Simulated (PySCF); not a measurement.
# A workflow on C2H4 (ethylene)

Aim: a series of 19 runs (PBE0-D4/def2-TZVP, CCSD(T)/def2-TZVPP, RI-MP2/def2-QZVPP, PBE-D4/def2-TZVPP, r2SCAN-D4/def2-TZVPP, B3LYP-D4/def2-TZVPP, PBE0-D4/def2-TZVPP, wB97M-V/def2-TZVPP, and more) of C2H4. 

Program for the calculation: PySCF 2.14.0.

**The experiment to reproduce.**

From NIST CCCBDB, for the gas: vertical ionisation energy 10.68 eV.

The results are compared with them further down.

**1. Starting point**

The species is C2H4 (6 atoms), meant as a singlet with charge 0. SMILES: `C=C`. All atoms were displaced at random from a relaxed shape. The run starts from this shape.

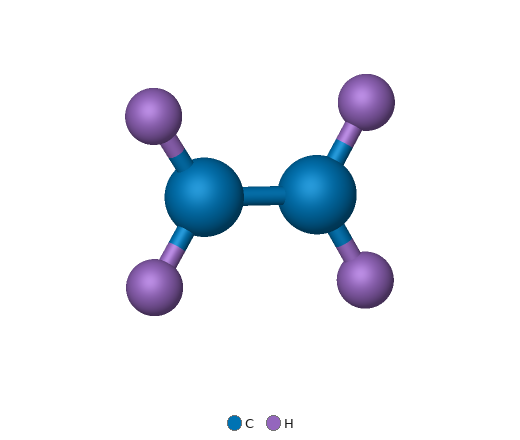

Viewed from a chosen angle; carbon blue, hydrogen purple.

**2. A structure relaxation at PBE0-D4/def2-TZVP (density fitting with def2-universal-jkfit) (run 1)**

Contents of mol.xyz:

```xyz
6

C     -0.096981    -0.611288    -0.105006
C      0.067059     0.651654     0.144323
H      0.052897    -1.408866     0.596023
H     -0.355269    -0.949615    -1.113988
H      0.008578     1.374896    -0.632046
H      0.384027     0.949886     1.159368
```

Contents of run.py:

```python
from pyscf import gto, dft
from pyscf.geomopt.geometric_solver import kernel as optimise

mol = gto.M(
    atom='mol.xyz',
    spin=0,
    max_memory=1860,
    basis='def2-tzvp',
    charge=0,
    verbose=3,
)

ks = dft.RKS(mol)
ks.xc = 'pbe0'
ks = ks.density_fit(auxbasis='def2-universal-jkfit')
ks.max_cycle = 100
ks.disp = 'd4'
ks.grids.level = 4
ks.conv_tol = 1e-09
converged, mol_eq = optimise(ks, maxsteps=100)
print('converged:', converged)
print(mol_eq.tostring())

ks.reset(mol_eq)
mol = mol_eq
ks.kernel()
energy = ks.e_tot
print('Final energy', energy)
```

Started as:

```
$ OMP_NUM_THREADS=1 python run.py
```

The program printed:

```text
maxiter                   100
----------------------------------------------------------
Custom engine selected.
Bonds will be generated from interatomic distances less than 1.20 times sum of covalent radii
18 internal coordinates being used (instead of 18 Cartesians)
Internal coordinate system (atoms numbered from 1):
Distance 1-2
Distance 1-3
Distance 1-4
Distance 2-5
Distance 2-6
Angle 2-1-4
Angle 3-1-4
Angle 1-2-6
Angle 5-2-6
Out-of-Plane 1-2-3-4
Out-of-Plane 2-1-5-6
Dihedral 3-1-2-5
Dihedral 3-1-2-6
Dihedral 4-1-2-5
Dihedral 4-1-2-6
Translation-X 1-6
Translation-Y 1-6
Translation-Z 1-6
Rotation-A 1-6
Rotation-B 1-6
Rotation-C 1-6
> ===== Optimization Info: ====
> Job type: Energy minimization
> Maximum number of optimization cycles: 100
> Initial / maximum trust radius (Angstrom): 0.100 / 0.300
> Convergence Criteria:
> Will converge when all 5 criteria are reached:
>  |Delta-E| < 1.00e-06
>  RMS-Grad  < 3.00e-04
>  Max-Grad  < 4.50e-04
>  RMS-Disp  < 1.20e-03
>  Max-Disp  < 1.80e-03
> === End Optimization Info ===

[... 10 lines left out ...]
WARN: Mole.unit (angstrom) is changed to Bohr
[... 1 line left out ...]
converged SCF energy = -78.5110108329573
[... 10 lines left out ...]
Step    0 : Gradient = 2.540e-02/4.189e-02 (rms/max) Energy = -78.5110108330
[... 11 lines left out ...]
converged SCF energy = -78.5133727065085
[... 22 lines left out ...]
converged SCF energy = -78.5136662050772
[... 22 lines left out ...]
converged SCF energy = -78.5137959401606
[... 22 lines left out ...]
converged SCF energy = -78.5138043149046
[... 22 lines left out ...]
converged SCF energy = -78.5138147573458
[... 22 lines left out ...]
converged SCF energy = -78.5138148915545
[... 12 lines left out ...]
Converged! =D
[... 1 line left out ...]
converged: True
C          -0.08343488       -0.63841622       -0.13251600
C           0.10338376        0.64074420        0.14878856
H           0.03212818       -1.41003217        0.62097126
H          -0.35959528       -0.96822046       -1.12821770
H          -0.01170912        1.41223130       -0.60488091
H           0.37954789        0.97034595        1.14454932
converged SCF energy = -78.5138148915278
Final energy -78.51381489152783
```

Run time: 48 s. Hardware: 1 thread of Arm Neoverse V1, shared host; peak memory 0.82 GiB.

Steps, from the record of the run:

```csv
step,energy from the first frame kept (eV),largest force (eV/Å)
0,0.0000,2.1542
1,-0.0643,0.2416
2,-0.0723,0.3022
3,-0.0758,0.0769
4,-0.0760,0.0791
5,-0.0763,0.0080
6,-0.0763,0.0018
```

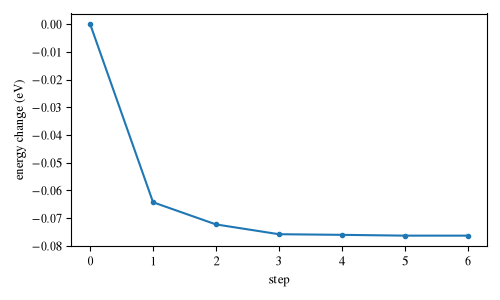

Energy along the run.

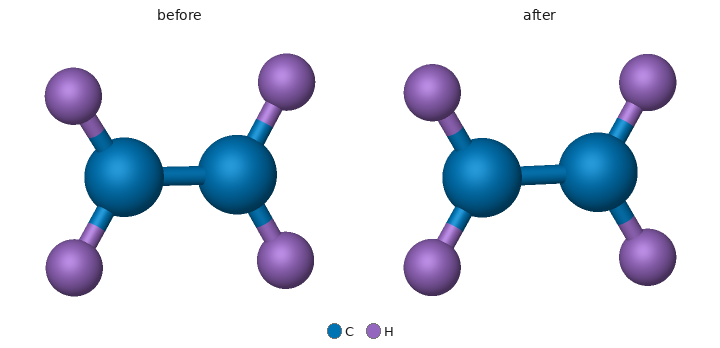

Before and after, at one scale.

After the run. Bond lengths: C1–C2 1.323 Å, C1–H3 1.085 Å, C1–H4 1.085 Å, C2–H5 1.085 Å, C2–H6 1.085 Å. Angles: C1–C2–H5 121.7°, C1–C2–H6 121.7°, C2–C1–H3 121.7°, C2–C1–H4 121.7°, H5–C2–H6 116.7°, H3–C1–H4 116.6°.

**3. The harmonic vibrations at PBE0-D4/def2-TZVP (density fitting with def2-universal-jkfit) (run 2)**

Contents of mol.xyz:

```xyz
6
C2H4
C     -0.093410    -0.639580    -0.140652
C      0.093410     0.639580     0.140652
H      0.022037    -1.411151     0.612880
H     -0.369693    -0.969257    -1.136364
H     -0.021794     1.411129    -0.612940
H      0.369450     0.969279     1.136424
```

Contents of calc.py:

```python
import numpy
from pyscf import gto, dft, symm
from pyscf.hessian import thermo

molecule = gto.Mole()
molecule.atom = 'mol.xyz'
molecule.verbose = 3
molecule.max_memory = 1860
molecule.spin = 0
molecule.basis = 'def2-tzvp'
molecule.build()

ks = dft.RKS(molecule)
ks.xc = 'pbe0'
ks = ks.density_fit(auxbasis='def2-universal-jkfit')
ks.grids.level = 4
ks.max_cycle = 100
ks.disp = 'd4'
ks.conv_tol = 1e-09
ks.kernel()

energy = ks.e_tot
print('Final energy', energy)
hess = ks.Hessian().kernel()
modes = thermo.harmonic_analysis(molecule, hess)
print('frequencies (1/cm)', numpy.round(modes['freq_wavenumber'], 1))
symm.geom.TOLERANCE = 1e-3  # for the symmetry number
th = thermo.thermo(ks, modes['freq_au'], 298.15, 101325)
thermo.dump_thermo(molecule, th)
```

Started as:

```
$ OMP_NUM_THREADS=1 python calc.py
```

The program printed:

```text
converged SCF energy = -78.5138148988403
Final energy -78.51381489884034

WARN: DFTD4 does not support analytical Hessian, using finite difference.

WARN: Mole.unit (angstrom) is changed to Bohr

frequencies (1/cm) [ 827.6  979.1  984.2 1067.3 1238.8 1381.6 1466.5 1704.1 3146.2 3161.6
 3222.8 3250.4]
temperature 298.1500 [K]
pressure 101325.00 [Pa]
Rotational constants [GHz] 147.09012 30.40594 25.19725
Symmetry number 4
Zero-point energy (ZPE) 0.05110 [Eh]   134162.229 [J/mol]
                           tot       elec      trans        rot        vib
Entropy [J/mol/K]       218.831      0.000    150.328     66.277      2.225
Cv [J/mol/K]             33.835      0.000     12.472     12.472      8.892
Cp [J/mol/K]             42.150      0.000     20.786     12.472      8.892
Internal energy [J/mol]                      3718.434   3718.434 134709.288
Internal energy [Eh]   -78.45967  -78.51381
Enthalpy [J/mol]                             6197.391   3718.434 134709.288
Enthalpy [Eh]          -78.45873
Gibbs free energy [J/mol]                  -38622.924 -16042.129 134045.840
Gibbs free energy [Eh] -78.48358
```

It took 1.7 min on 1 thread of Arm Neoverse V1, shared host; peak memory 1.1 GiB.

Runs 3 to 4 aren't shown in full; the table further down has their settings and results.

**4. A single-point energy at PBE-D4/def2-TZVPP (run 5)**

Contents of job.py:

```python
# C=C
from pyscf import gto, dft

system = gto.M(
    atom='''
C     -0.157669    -1.206431    -0.250419
C      0.195367     1.210831     0.281170
H      0.060713    -2.664574     1.173465
H     -0.679536    -1.829671    -2.132023
H     -0.022127     2.668730    -1.143059
H      0.717242     1.833688     2.162884
''',
    max_memory=1860,
    unit='bohr',
    spin=0,
    basis='def2-tzvpp',
    verbose=3,
)

myscf = dft.RKS(system, xc='pbe')
myscf.disp = 'd4'
myscf.conv_tol = 1e-10
myscf.grids.level = 5
myscf.kernel()
if not myscf.converged:
    myscf = myscf.newton().run(myscf.mo_coeff, myscf.mo_occ)

e_tot = myscf.e_tot
print('E = %.10f Eh' % e_tot)
```

Started as:

```
$ OMP_NUM_THREADS=1 python job.py
```

The program printed:

```text
converged SCF energy = -78.503507274711
E = -78.5035072747 Eh
```

It took 13 s on 1 thread of Arm Neoverse V1, shared host; peak memory 0.62 GiB.

Runs 6 to 18 aren't shown in full; the table further down has their settings and results.

**5. The doublet cation: a single-point energy at UB3LYP/6-31G(d) (spherical functions) (run 19)**

Contents of input.xyz:

```xyz
6
C2H4
C     -0.083435    -0.638416    -0.132516
C      0.103384     0.640744     0.148789
H      0.032128    -1.410032     0.620971
H     -0.359595    -0.968220    -1.128218
H     -0.011709     1.412231    -0.604881
H      0.379548     0.970346     1.144549
```

Contents of job.py:

```python
from pyscf import gto, dft

mol = gto.Mole()
mol.atom = 'input.xyz'
mol.spin = 1
mol.basis = '6-31g*'
mol.charge = 1
mol.max_memory = 1860
mol.verbose = 3
mol.build()

ks = dft.UKS(mol, xc='b3lyp')
ks.grids.level = 5
ks.conv_tol = 1e-10
ks.kernel()
if not ks.converged:
    ks = ks.newton().run(ks.mo_coeff, ks.mo_occ)

energy = ks.e_tot
print('E = %.10f Eh' % energy)
```

Started as:

```
$ OMP_NUM_THREADS=1 python job.py
```

The program printed:

```text
WARN: HOMO -0.325517679849513 >= LUMO -0.325517679849514

converged SCF energy = -78.2034766423431  <S^2> = 0.75167395  2S+1 = 2.0016733
E = -78.2034766423 Eh
```

It took 6 s on 1 thread of Arm Neoverse V1, shared host; peak memory 0.25 GiB.

**6. The series**

```csv
run,level,task,optimizer,partner,energy (Eh),dipole moment (D) of the reference,HOMO energy (eV),LUMO energy (eV),wall time
1,PBE0-D4/def2-TZVP (density fitting with def2-universal-jkfit),optimise,geomeTRIC,base,-78.513815,0.00,-7.90,0.14,48 s
2,PBE0-D4/def2-TZVP (density fitting with def2-universal-jkfit),frequencies,–,base,-78.513815,0.00,-7.90,0.14,1.7 min
3,CCSD(T)/def2-TZVPP,energy,–,base,-78.439958,0.00,-10.33,3.92,52 s
4,RI-MP2/def2-QZVPP (density fitting with def2-universal-jkfit),energy,–,base,-78.423706,0.00,-10.33,3.32,2.1 s
5,PBE-D4/def2-TZVPP,energy,–,base,-78.503507,0.00,-6.77,-0.94,13 s
6,r2SCAN-D4/def2-TZVPP,energy,–,base,-78.562905,0.00,-6.97,-0.66,30 s
7,B3LYP-D4/def2-TZVPP,energy,–,base,-78.628407,0.00,-7.67,-0.13,12 s
8,PBE0-D4/def2-TZVPP,energy,–,base,-78.515108,0.00,-7.91,0.13,12 s
9,wB97M-V/def2-TZVPP,energy,–,base,-78.568081,0.00,-10.22,2.28,54 s
10,B2PLYP/def2-TZVPP,energy,–,base,-78.540832,0.00,-8.78,1.57,14 s
11,SVWN5/def2-TZVPP,energy,–,base,-77.856089,0.00,-6.96,-1.17,10 s
12,M06-2X/def2-TZVPP,energy,–,base,-78.573490,0.00,-9.16,1.08,31 s
13,B3LYP/6-31G* (spherical functions),energy,–,base,-78.585707,0.00,-7.29,0.56,3.6 s
14,HF/STO-3G,energy,–,base,-77.073438,0.00,-8.95,8.78,0.62 s
15,UPBE-D4/def2-TZVPP,energy,–,cation,-78.110125,–,-16.42,-14.58,22 s
16,UB3LYP-D4/def2-TZVPP,energy,–,cation,-78.237786,–,-17.40,-13.56,27 s
17,UPBE0-D4/def2-TZVPP,energy,–,cation,-78.128017,–,-17.80,-13.10,26 s
18,U-wB97M-V/def2-TZVPP (density fitting with def2-universal-jkfit),energy,–,cation,-78.180957,–,-19.87,-10.87,62 s
19,UB3LYP/6-31G* (spherical functions),energy,–,cation,-78.203477,–,-17.35,-13.50,6 s
```

**7. What came out**

```
                                                               quantity         value
                                   doublet cation, run 19: total energy  -78.20348 Eh
             doublet cation, run 19: HOMO energy (highest over α and β)     -17.35 eV
              doublet cation, run 19: LUMO energy (lowest over α and β)     -13.50 eV
                                           doublet cation, run 19: ⟨S²⟩         0.752
  vertical ionisation energy (to the doublet cation), PBE-D4/def2-TZVPP     10.704 eV
vertical ionisation energy (to the doublet cation), B3LYP-D4/def2-TZVPP     10.629 eV
 vertical ionisation energy (to the doublet cation), PBE0-D4/def2-TZVPP     10.533 eV
       vertical ionisation energy (to the doublet cation), B3LYP/6-31G*     10.401 eV
```

At PBE-D4/def2-TZVPP: the vertical ionisation energy comes to 10.70 eV (1033 kJ/mol). −ε(HOMO) before ionisation, 6.77 eV, is 3.93 eV below this ionisation energy. The measured vertical value is 10.68 eV (NIST CCCBDB): this level is 0.02 eV (0.2 %) too high. At B3LYP-D4/def2-TZVPP: the vertical ionisation energy comes to 10.63 eV (1026 kJ/mol). The negative HOMO energy of the first species, 7.67 eV, lies 2.96 eV below that difference. The measured vertical value is 10.68 eV (NIST CCCBDB): this level is 0.05 eV (0.5 %) too low. Totals of different functionals can't be ranked against each other. In run 14 the basis is minimal, so the values are rough. All runs together took 8.8 min, the longest 1.7 min.
